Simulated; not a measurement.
# CH3AuF3PS: single points with varied inputs

How do the results and run time of CH3AuF3PS respond when the settings are drawn wide?

Computed with an electronic-structure code, Gaussian basis. Level: the settings change from run to run.

### Step 1. The relaxed structure

The geometry comes from an earlier relaxation with PBE0-D4 in a triple-zeta def2 set; it is a stationary point, not always the lowest conformer. Au takes a core potential in def2 sets; no spin-orbit term is included.

10 atoms, charge 0, spin multiplicity 1.

Atoms are counted from 1 here; the program's logs count them from 0.

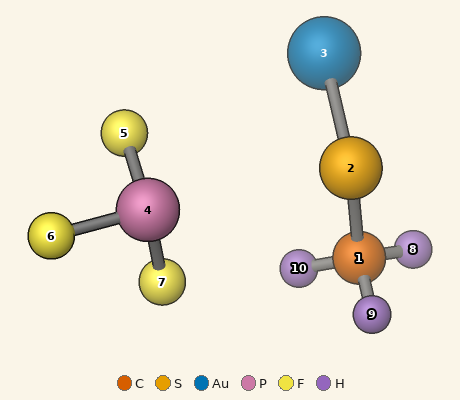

The structure; carbon orange, sulfur amber, gold blue, phosphorus pink, fluorine yellow, hydrogen purple; atoms are numbered from 1 in the order of the file.

### Step 2. SPW92/ANO-RCC-VTZP

in.yaml

```yaml
crystal:
  periodic: [false, false, false]
  atoms:
    - {symbol: C, position_ang: [0.273159, -1.480200, 1.009695]}
    - {symbol: S, position_ang: [1.522610, -0.258767, 0.543758]}
    - {symbol: Au, position_ang: [2.270975, -0.971017, -1.443472]}
    - {symbol: P, position_ang: [-0.609454, 2.134598, -0.490966]}
    - {symbol: F, position_ang: [-0.186715, 1.616802, -1.917614]}
    - {symbol: F, position_ang: [-1.733280, 3.129031, -0.992764]}
    - {symbol: F, position_ang: [-1.582717, 0.948610, -0.120620]}
    - {symbol: H, position_ang: [0.705448, -2.471664, 1.129735]}
    - {symbol: H, position_ang: [-0.105116, -1.143000, 1.978077]}
    - {symbol: H, position_ang: [-0.554890, -1.504403, 0.304181]}
basis:
  gaussian: {orbitals: ANO-RCC-VTZP}
hamiltonian: {xc: {name: SPW92}}
output: {forces: true}
```

Command:

```bash
$ dft run in.yaml --threads 2 --pin off --events-out ev --progress --plain --max-ram 32768MiB --backend cuda --devices 0, --max-vram 18GiB
```

The program printed:

```text
Functional definition: SPW92
  name "SPW92"
  cite "Dirac, Proc. Camb. Phil. Soc. 26, 376 (1930) doi:10.1017/S0305004100016108"
  cite "Slater, Phys. Rev. 81, 385 (1951) doi:10.1103/PhysRev.81.385"
  cite "Perdew & Wang, Phys. Rev. B 45, 13244 (1992) doi:10.1103/PhysRevB.45.13244"
  exchange = slater_x
  correlation = pw_c
2605 factors; their error is unknown
mean field evaluation 1: about -546463.4258 eV, gradient 8.0e1 eV
mean field evaluation 2: about -546398.4013 eV, gradient 1.7e2 eV
mean field evaluation 4: about -546474.4605 eV, gradient 2.8e1 eV
mean field evaluation 8: about -546475.6271 eV, gradient 5.8e-1 eV
mean field evaluation 16: about -546475.5576 eV, gradient 1.9e-3 eV
mean field -546475.55757456 eV, -20082.6063264280 hartree, gradient 5.9e-5 eV, S^2 0.000000; 1 other end points of the search recorded, 0 dependent functions left out
the calculation of the forces begins
reference -546475.55764812 eV, -20082.6063291316 hartree; 73, 73 occupied and 241, 241 virtual orbitals, 2605 factors
Total energy: -546475.55764812 eV, -20082.6063291316 hartree
Relativity: scalar
Atom 0 at     0.273159    -1.480200     1.009695 Å, force     0.313905     0.222383    -0.224570 eV/Å
Atom 1 at     1.522610    -0.258767     0.543758 Å, force     0.052631    -0.255518    -0.621009 eV/Å
Atom 2 at     2.270975    -0.971017    -1.443472 Å, force    -0.298466     0.250107     0.694305 eV/Å
Atom 3 at    -0.609454     2.134598    -0.490966 Å, force     0.458726     0.112691     0.321441 eV/Å
Atom 4 at    -0.186715     1.616802    -1.917614 Å, force     0.050948    -0.104132    -0.238210 eV/Å
Atom 5 at    -1.733280     3.129031    -0.992764 Å, force    -0.192066     0.125403    -0.095474 eV/Å
Atom 6 at    -1.582717     0.948610    -0.120620 Å, force    -0.199776    -0.281142     0.063025 eV/Å
Atom 7 at     0.705448    -2.471664     1.129735 Å, force     0.138877    -0.254604     0.040199 eV/Å
Atom 8 at    -0.105116    -1.143000     1.978077 Å, force    -0.074202     0.145103     0.273664 eV/Å
Atom 9 at    -0.554890    -1.504403     0.304181 Å, force    -0.250575     0.039708    -0.213371 eV/Å
Dipole moment:     0.138021    -0.388499     0.017388 e Å
```

It took 23 s on 1 × H100 (card shared with other runs) with 2 threads of AMD EPYC 7R13, shared host; peak host memory 1.1 GiB.

Largest force 0.796 eV/Å, dipole 1.98 D.

### Step 3. B97M-V/def2-SVPD

This run has multiplicity 3, atoms shaken by 0.15 Å.

in.yaml

```yaml
crystal:
  periodic: [false, false, false]
  atoms:
    - {symbol: C, position_ang: [0.365284, -1.467309, 0.907447]}
    - {symbol: S, position_ang: [1.469216, -0.362222, 0.523249]}
    - {symbol: Au, position_ang: [1.980257, -1.138710, -1.371018]}
    - {symbol: P, position_ang: [-0.807009, 2.380224, -0.571262]}
    - {symbol: F, position_ang: [-0.270207, 1.740941, -1.830796]}
    - {symbol: F, position_ang: [-1.823375, 3.191080, -0.780638]}
    - {symbol: F, position_ang: [-1.768681, 1.128623, -0.080078]}
    - {symbol: H, position_ang: [0.528785, -2.303495, 1.005257]}
    - {symbol: H, position_ang: [-0.227714, -0.893646, 2.003223]}
    - {symbol: H, position_ang: [-0.514119, -1.483988, 0.440750]}
basis:
  gaussian: {orbitals: def2-SVPD}
magnetization: {spin_polarized: true, initial_magnetization: 2}
hamiltonian: {xc: {name: B97M-V}}
```

Command:

```bash
$ dft run in.yaml --threads 2 --pin off --events-out ev --progress --plain --max-ram 32768MiB --backend cpu
```

The program printed:

```text
Functional definition: B97M-V
  name "B97M-V"
  cite "Mardirossian & Head-Gordon, J. Chem. Phys. 142, 074111 (2015) doi:10.1063/1.4907719"
  cite "Becke, J. Chem. Phys. 107, 8554 (1997) doi:10.1063/1.475007"
  cite "Vydrov & Van Voorhis, J. Chem. Phys. 133, 244103 (2010) doi:10.1063/1.3521275"
  # Of w^i u^j: cxij and so on, Table III.
  parameter cx00 = 1.000
  parameter cx01 = 1.308
  parameter cx02 = 1.901
  parameter cx10 = 0.416
  parameter cx11 = 3.070
  parameter css00 = 1.000
  parameter css02 = -1.855
  parameter css10 = -5.668
  parameter css32 = -20.497
  parameter css42 = -20.364
  parameter cos00 = 1.000
  parameter cos01 = 1.573
  parameter cos03 = -6.298
  parameter cos10 = 2.535
  parameter cos32 = -6.427
  parameter b = 6.0
  parameter c = 0.01
  gx(w, u) = cx00 + cx01*u + cx02*u^2 + (cx10 + cx11*u)*w
  gss(w, u) = css00 + css02*u^2 + css10*w + (css32*w^3 + css42*w^4)*u^2
  gos(w, u) = cos00 + cos01*u + cos03*u^3 + cos10*w + cos32*w^3*u^2
  exchange = spin_sum(e_x_unif_s*gx(b97_w, b97_u_x))
  correlation = spin_sum(e_c_pw_mod_same_spin*gss(b97_w, b97_u_same))
      + integral(e_c_pw_mod_opposite_spin*gos(b97_w_opposite, b97_u_opposite)) + vv10(b, c)
1746 factors; their error is unknown
mean field evaluation 1: about -33016.5745 eV, gradient 4.9e1 eV
mean field evaluation 2: about -32989.6968 eV, gradient 8.3e1 eV
mean field evaluation 4: about -33026.2725 eV, gradient 1.0e1 eV
mean field evaluation 8: about -33026.8532 eV, gradient 9.3e-1 eV
mean field evaluation 16: about -33026.8004 eV, gradient 5.0e-3 eV
mean field evaluation 32: about -33026.7845 eV, gradient 1.4e0 eV
mean field -33026.80044209 eV, -1213.7125298774 hartree, gradient 2.1e-5 eV, S^2 2.005565; 3 other end points of the search recorded, 0 dependent functions left out
reference -33026.80052682 eV, -1213.7125329914 hartree; 44, 42 occupied and 155, 157 virtual orbitals, 1746 factors
Total energy: -33026.80052682 eV, -1213.7125329914 hartree
```

It took 39 s on 2 threads of AMD EPYC 7R13, shared host; peak memory 0.68 GiB.

⟨S²⟩ 2.006.

### Step 4. r2SCAN/def2-TZVPP

This run has density fitting with def2-universal-jkfit, a grid of angular degree 23, D3(BJ) with three-body dispersion.

in.yaml

```yaml
crystal:
  periodic: [false, false, false]
  atoms:
    - {symbol: C, position_ang: [0.273159, -1.480200, 1.009695]}
    - {symbol: S, position_ang: [1.522610, -0.258767, 0.543758]}
    - {symbol: Au, position_ang: [2.270975, -0.971017, -1.443472]}
    - {symbol: P, position_ang: [-0.609454, 2.134598, -0.490966]}
    - {symbol: F, position_ang: [-0.186715, 1.616802, -1.917614]}
    - {symbol: F, position_ang: [-1.733280, 3.129031, -0.992764]}
    - {symbol: F, position_ang: [-1.582717, 0.948610, -0.120620]}
    - {symbol: H, position_ang: [0.705448, -2.471664, 1.129735]}
    - {symbol: H, position_ang: [-0.105116, -1.143000, 1.978077]}
    - {symbol: H, position_ang: [-0.554890, -1.504403, 0.304181]}
basis:
  gaussian: {orbitals: def2-TZVPP, fitting: {mean_field: def2-universal-jkfit}, final_grid: {core_spheres: 8, valence_spheres: 7, degree: 23}}
hamiltonian: {xc: {name: r2SCAN}, dispersion: d3bjatm}
output: {forces: true}
```

Command:

```bash
$ dft run in.yaml --threads 2 --pin off --events-out ev --progress --plain --max-ram 32768MiB --backend cuda --devices 0, --max-vram 18GiB
```

The program printed:

```text
Functional definition: r2SCAN
  name "r2SCAN"
  cite "Furness, Kaplan, Ning, Perdew & Sun, J. Phys. Chem. Lett. 11, 8208 (2020) doi:10.1021/acs.jpclett.0c02405"
  cite "Furness, Kaplan, Ning, Perdew & Sun, J. Phys. Chem. Lett. 11, 9248 (2020) doi:10.1021/acs.jpclett.0c03077"
  parent r2scan
  parameter k0 = 0.174
  parameter k1 = 0.065
  parameter a1 = 4.9479
  exchange = r2scan_x(k0 = k0, k1 = k1, a1 = a1)
  correlation = r2scan_c
863 factors; integrals over basis functions are off by at most 1.6e0 eV
mean field evaluation 1: about -33048.9907 eV, gradient 7.3e1 eV
mean field evaluation 2: about -33024.0112 eV, gradient 1.3e2 eV
mean field evaluation 4: about -33058.3196 eV, gradient 1.3e1 eV
mean field evaluation 8: about -33058.7141 eV, gradient 1.6e-1 eV
mean field evaluation 16: about -33058.7148 eV, gradient 2.0e-4 eV
mean field -33058.71478000 eV, -1214.8853601632 hartree, gradient 2.6e-5 eV, S^2 0.000000; 0 other end points of the search recorded, 0 dependent functions left out
the calculation of the forces begins
reference -33058.71479359 eV, -1214.8853606627 hartree; 43, 43 occupied and 263, 263 virtual orbitals, 863 factors
Total energy: -33058.79957579 eV, -1214.8884763512 hartree
Atom 0 at     0.273159    -1.480200     1.009695 Å, force    -0.096886    -0.126226    -0.000598 eV/Å
Atom 1 at     1.522610    -0.258767     0.543758 Å, force     0.169534     0.005310    -0.250271 eV/Å
Atom 2 at     2.270975    -0.971017    -1.443472 Å, force    -0.096538     0.082920     0.235659 eV/Å
Atom 3 at    -0.609454     2.134598    -0.490966 Å, force     0.212875     0.139789     0.184598 eV/Å
Atom 4 at    -0.186715     1.616802    -1.917614 Å, force     0.068375    -0.077857    -0.176909 eV/Å
Atom 5 at    -1.733280     3.129031    -0.992764 Å, force    -0.143439     0.123271    -0.064162 eV/Å
Atom 6 at    -1.582717     0.948610    -0.120620 Å, force    -0.129184    -0.183141     0.063822 eV/Å
Atom 7 at     0.705448    -2.471664     1.129735 Å, force    -0.005614     0.016476     0.004414 eV/Å
Atom 8 at    -0.105116    -1.143000     1.978077 Å, force     0.015074     0.014449    -0.010169 eV/Å
Atom 9 at    -0.554890    -1.504403     0.304181 Å, force     0.005803     0.005009     0.013616 eV/Å
Dipole moment:     0.154942    -0.403898    -0.098388 e Å
```

Run time: 9 s. Hardware: 1 × H100 (card shared with other runs) with 2 threads of AMD EPYC 7R13, shared host; peak host memory 0.77 GiB.

Largest force 0.315 eV/Å, dipole 2.13 D.

### Step 5. r2SCAN50/def2-TZVP

This run has D4 dispersion.

in.yaml: that of step 4 with these lines changed.

```diff
@@ -14,4 +14,4 @@
 basis:
-  gaussian: {orbitals: def2-TZVPP, fitting: {mean_field: def2-universal-jkfit}, final_grid: {core_spheres: 8, valence_spheres: 7, degree: 23}}
-hamiltonian: {xc: {name: r2SCAN}, dispersion: d3bjatm}
+  gaussian: {orbitals: def2-TZVP}
+hamiltonian: {xc: {name: r2SCAN50}, dispersion: d4}
 output: {forces: true}
```

Command:

```bash
$ dft run in.yaml --threads 2 --pin off --events-out ev --progress --plain --max-ram 32768MiB --backend cpu
```

The program printed:

```text
Functional definition: r2SCAN50
  name "r2SCAN50"
  cite "Bursch, Neugebauer, Ehlert & Grimme, J. Chem. Phys. 156, 134105 (2022) doi:10.1063/5.0086040"
  cite "Furness, Kaplan, Ning, Perdew & Sun, J. Phys. Chem. Lett. 11, 8208 (2020) doi:10.1021/acs.jpclett.0c02405"
  cite "Furness, Kaplan, Ning, Perdew & Sun, J. Phys. Chem. Lett. 11, 9248 (2020) doi:10.1021/acs.jpclett.0c03077"
  parent r2scan
  parameter a = 0.5
  parameter k0 = 0.174
  parameter k1 = 0.065
  parameter a1 = 4.9479
  exchange = (1 - a)*r2scan_x(k0 = k0, k1 = k1, a1 = a1) + a*exact_x
  correlation = r2scan_c
1969 factors; their error is unknown
mean field evaluation 1: about -33047.2573 eV, gradient 5.5e1 eV
mean field evaluation 2: about -33047.4111 eV, gradient 5.6e1 eV
mean field evaluation 4: about -33052.1615 eV, gradient 1.6e0 eV
mean field evaluation 8: about -33052.1692 eV, gradient 4.2e-2 eV
mean field evaluation 16: about -33052.3877 eV, gradient 5.5e-4 eV
mean field -33052.38773738 eV, -1214.6528456356 hartree, gradient 7.9e-5 eV, S^2 0.000000; 0 other end points of the search recorded, 0 dependent functions left out
the calculation of the forces begins
reference -33052.38774584 eV, -1214.6528459467 hartree; 43, 43 occupied and 213, 213 virtual orbitals, 1969 factors
Total energy: -33052.49374087 eV, -1214.6567411920 hartree
Atom 0 at     0.273159    -1.480200     1.009695 Å, force    -0.066392    -0.011036     0.082216 eV/Å
Atom 1 at     1.522610    -0.258767     0.543758 Å, force    -0.117915    -0.208201    -0.092608 eV/Å
Atom 2 at     2.270975    -0.971017    -1.443472 Å, force    -0.064550     0.044180     0.141025 eV/Å
Atom 3 at    -0.609454     2.134598    -0.490966 Å, force    -0.879510    -0.354923    -0.779154 eV/Å
Atom 4 at    -0.186715     1.616802    -1.917614 Å, force    -0.334394     0.288868     0.849378 eV/Å
Atom 5 at    -1.733280     3.129031    -0.992764 Å, force     0.643209    -0.672964     0.246472 eV/Å
Atom 6 at    -1.582717     0.948610    -0.120620 Å, force     0.589285     0.738240    -0.306399 eV/Å
Atom 7 at     0.705448    -2.471664     1.129735 Å, force    -0.121953     0.287722    -0.045945 eV/Å
Atom 8 at    -0.105116    -1.143000     1.978077 Å, force     0.102672    -0.115745    -0.287598 eV/Å
Atom 9 at    -0.554890    -1.504403     0.304181 Å, force     0.249548     0.003859     0.192611 eV/Å
Dipole moment:     0.271028    -0.442851    -0.258450 e Å
```

Run time: 16 s. Hardware: 2 threads of AMD EPYC 7R13, shared host; peak memory 1.1 GiB.

Largest force 1.227 eV/Å, dipole 2.79 D.

### Step 6. PBE-QIDH/def2-TZVPP

This run has multiplicity 3, atoms shaken by 0.08 Å, relativity set to scalar.

in.yaml

```yaml
crystal:
  periodic: [false, false, false]
  atoms:
    - {symbol: C, position_ang: [0.258103, -1.525492, 0.925453]}
    - {symbol: S, position_ang: [1.509969, -0.332217, 0.587556]}
    - {symbol: Au, position_ang: [2.258156, -0.976585, -1.422211]}
    - {symbol: P, position_ang: [-0.518170, 2.115262, -0.490113]}
    - {symbol: F, position_ang: [-0.242434, 1.528800, -1.937275]}
    - {symbol: F, position_ang: [-1.832171, 3.181856, -0.827288]}
    - {symbol: F, position_ang: [-1.481389, 0.900838, -0.072926]}
    - {symbol: H, position_ang: [0.780195, -2.613943, 1.077479]}
    - {symbol: H, position_ang: [-0.217390, -1.096860, 1.969133]}
    - {symbol: H, position_ang: [-0.595165, -1.661915, 0.357311]}
basis:
  gaussian: {orbitals: def2-TZVPP}
magnetization: {spin_polarized: true, initial_magnetization: 2}
hamiltonian: {xc: {name: PBE-QIDH}, pseudopotentials: {relativity: scalar}}
```

Command:

```bash
$ dft run in.yaml --threads 2 --pin off --events-out ev --progress --plain --max-ram 32768MiB --backend cuda --devices 0, --max-vram 18GiB
```

The program printed:

```text
Functional definition: PBE-QIDH
  name "PBE-QIDH"
  cite "Brémond, Sancho-García, Pérez-Jiménez & Adamo, J. Chem. Phys. 141, 031101 (2014) doi:10.1063/1.4890314"
  cite "Perdew, Burke & Ernzerhof, Phys. Rev. Lett. 77, 3865 (1996) doi:10.1103/PhysRevLett.77.3865"
  parameter a = 3^(-1/3)
  parameter c = 1/3
  exchange = (1 - a)*pbe_x + a*exact_x
  correlation = (1 - c)*pbe_c + c*(mp2_os + mp2_ss)
1934 factors; integrals over basis functions are off by at most 1.1e-3 eV
mean field evaluation 1: about -33062.0815 eV, gradient 3.9e1 eV
mean field evaluation 2: about -33062.1036 eV, gradient 3.9e1 eV
mean field evaluation 4: about -33068.0239 eV, gradient 4.9e0 eV
mean field evaluation 8: about -33068.2105 eV, gradient 3.7e-1 eV
mean field evaluation 16: about -33068.2136 eV, gradient 9.6e-3 eV
mean field evaluation 32: about -33068.2137 eV, gradient 2.9e-5 eV
mean field -33068.21365655 eV, -1215.2344374380 hartree, gradient 7.4e-6 eV, S^2 2.023036; 2 other end points of the search recorded, 0 dependent functions left out
14 core orbitals not correlated: weight in the atoms' cores, before any rotation towards them, 1.000 or more for the frozen orbitals, at most 0.000 for the correlated occupied ones
reference -33068.21367048 eV, -1215.2344379500 hartree; 30, 28 occupied and 262, 264 virtual orbitals, 1934 factors
second order -56.80858871 eV of doubles, -0.00000000 eV of singles
Total energy: -33087.14986672 eV, -1215.9303303262 hartree
Relativity: scalar
```

Wall time 12 s (1 × H100 (card shared with other runs) with 2 threads of AMD EPYC 7R13, shared host); peak host memory 1.4 GiB.

⟨S²⟩ 2.023.

### Step 7. PBE/def2-TZVPD

This run has unrestricted orbitals.

in.yaml

```yaml
crystal:
  periodic: [false, false, false]
  atoms:
    - {symbol: C, position_ang: [0.273159, -1.480200, 1.009695]}
    - {symbol: S, position_ang: [1.522610, -0.258767, 0.543758]}
    - {symbol: Au, position_ang: [2.270975, -0.971017, -1.443472]}
    - {symbol: P, position_ang: [-0.609454, 2.134598, -0.490966]}
    - {symbol: F, position_ang: [-0.186715, 1.616802, -1.917614]}
    - {symbol: F, position_ang: [-1.733280, 3.129031, -0.992764]}
    - {symbol: F, position_ang: [-1.582717, 0.948610, -0.120620]}
    - {symbol: H, position_ang: [0.705448, -2.471664, 1.129735]}
    - {symbol: H, position_ang: [-0.105116, -1.143000, 1.978077]}
    - {symbol: H, position_ang: [-0.554890, -1.504403, 0.304181]}
basis:
  gaussian: {orbitals: def2-TZVPD}
magnetization: {spin_polarized: true, initial_magnetization: 0}
hamiltonian: {xc: {name: PBE}}
```

Same command.

The program printed:

```text
Functional definition: PBE
  name "PBE"
  cite "Perdew, Burke & Ernzerhof, Phys. Rev. Lett. 77, 3865 (1996) doi:10.1103/PhysRevLett.77.3865"
  parent pbe
  parameter kappa = 0.804
  parameter beta = 0.06672455060314922
  exchange = pbe_x(kappa = kappa, mu = beta*pi^2/3)
  correlation = pbe_c(beta = beta)
1854 factors; their error is unknown
mean field evaluation 1: about -33033.9059 eV, gradient 5.6e1 eV
mean field evaluation 2: about -32977.0594 eV, gradient 1.1e2 eV
mean field evaluation 4: about -33044.7793 eV, gradient 1.5e1 eV
mean field evaluation 8: about -33045.7312 eV, gradient 2.5e-1 eV
mean field evaluation 16: about -33045.7055 eV, gradient 6.2e-4 eV
mean field -33045.70545460 eV, -1214.4072762730 hartree, gradient 1.8e-5 eV, S^2 0.000000; 2 other end points of the search recorded, 0 dependent functions left out
reference -33045.70552410 eV, -1214.4072788270 hartree; 43, 43 occupied and 273, 273 virtual orbitals, 1854 factors
Total energy: -33045.70552410 eV, -1214.4072788270 hartree
```

Wall time 17 s (1 × H100 (card shared with other runs) with 2 threads of AMD EPYC 7R13, shared host); peak host memory 0.9 GiB.

⟨S²⟩ 0.000.

### Step 8. B3LYP5/x2c-TZVPPall

in.yaml: that of step 7 with these lines changed.

```diff
@@ -14,4 +14,4 @@
 basis:
-  gaussian: {orbitals: def2-TZVPD}
-magnetization: {spin_polarized: true, initial_magnetization: 0}
-hamiltonian: {xc: {name: PBE}}
+  gaussian: {orbitals: x2c-TZVPPall}
+hamiltonian: {xc: {name: B3LYP5}}
+output: {forces: true}
```

Same command.

The program printed:

```text
Functional definition: B3LYP5
  name "B3LYP5"
  cite "Stephens, Devlin, Chabalowski & Frisch, J. Phys. Chem. 98, 11623 (1994) doi:10.1021/j100096a001"
  cite "Becke, Phys. Rev. A 38, 3098 (1988) doi:10.1103/PhysRevA.38.3098"
  cite "Lee, Yang & Parr, Phys. Rev. B 37, 785 (1988) doi:10.1103/PhysRevB.37.785"
  cite "Vosko, Wilk & Nusair, Can. J. Phys. 58, 1200 (1980) doi:10.1139/p80-159"
  parameter a0 = 0.2
  parameter ax = 0.72
  parameter ac = 0.81
  exchange = (1 - a0 - ax)*slater_x + ax*b88_x + a0*exact_x
  correlation = (1 - ac)*vwn5_c + ac*lyp_c
2399 factors; their error is unknown
mean field evaluation 1: about -546911.8632 eV, gradient 7.2e1 eV
mean field evaluation 2: about -546897.8054 eV, gradient 1.1e2 eV
mean field evaluation 4: about -546920.6217 eV, gradient 1.0e1 eV
mean field evaluation 8: about -546920.7898 eV, gradient 1.3e-1 eV
mean field evaluation 16: about -546921.3952 eV, gradient 3.9e-3 eV
mean field -546921.39518732 eV, -20098.9905564974 hartree, gradient 2.5e-5 eV, S^2 0.000000; 0 other end points of the search recorded, 0 dependent functions left out
the calculation of the forces begins
reference -546921.39546391 eV, -20098.9905666621 hartree; 73, 73 occupied and 274, 274 virtual orbitals, 2399 factors
Total energy: -546921.39546391 eV, -20098.9905666621 hartree
Relativity: scalar
Atom 0 at     0.273159    -1.480200     1.009695 Å, force    -0.248531    -0.251302     0.116172 eV/Å
Atom 1 at     1.522610    -0.258767     0.543758 Å, force     0.210112     0.209913     0.118086 eV/Å
Atom 2 at     2.270975    -0.971017    -1.443472 Å, force     0.122059    -0.076996    -0.204487 eV/Å
Atom 3 at    -0.609454     2.134598    -0.490966 Å, force     0.283285     0.227384     0.263890 eV/Å
Atom 4 at    -0.186715     1.616802    -1.917614 Å, force     0.125456    -0.099279    -0.340438 eV/Å
Atom 5 at    -1.733280     3.129031    -0.992764 Å, force    -0.258647     0.277449    -0.093367 eV/Å
Atom 6 at    -1.582717     0.948610    -0.120620 Å, force    -0.247337    -0.291582     0.127501 eV/Å
Atom 7 at     0.705448    -2.471664     1.129735 Å, force    -0.039170     0.043614    -0.004718 eV/Å
Atom 8 at    -0.105116    -1.143000     1.978077 Å, force     0.009928    -0.021338    -0.032157 eV/Å
Atom 9 at    -0.554890    -1.504403     0.304181 Å, force     0.042844    -0.017864     0.049518 eV/Å
Dipole moment:     0.188837    -0.359964    -0.064258 e Å
```

It took 14 s on 1 × H100 (card shared with other runs) with 2 threads of AMD EPYC 7R13, shared host; peak host memory 1.2 GiB.

Largest force 0.449 eV/Å, dipole 1.98 D.

(Continued in part 2 of 2.)
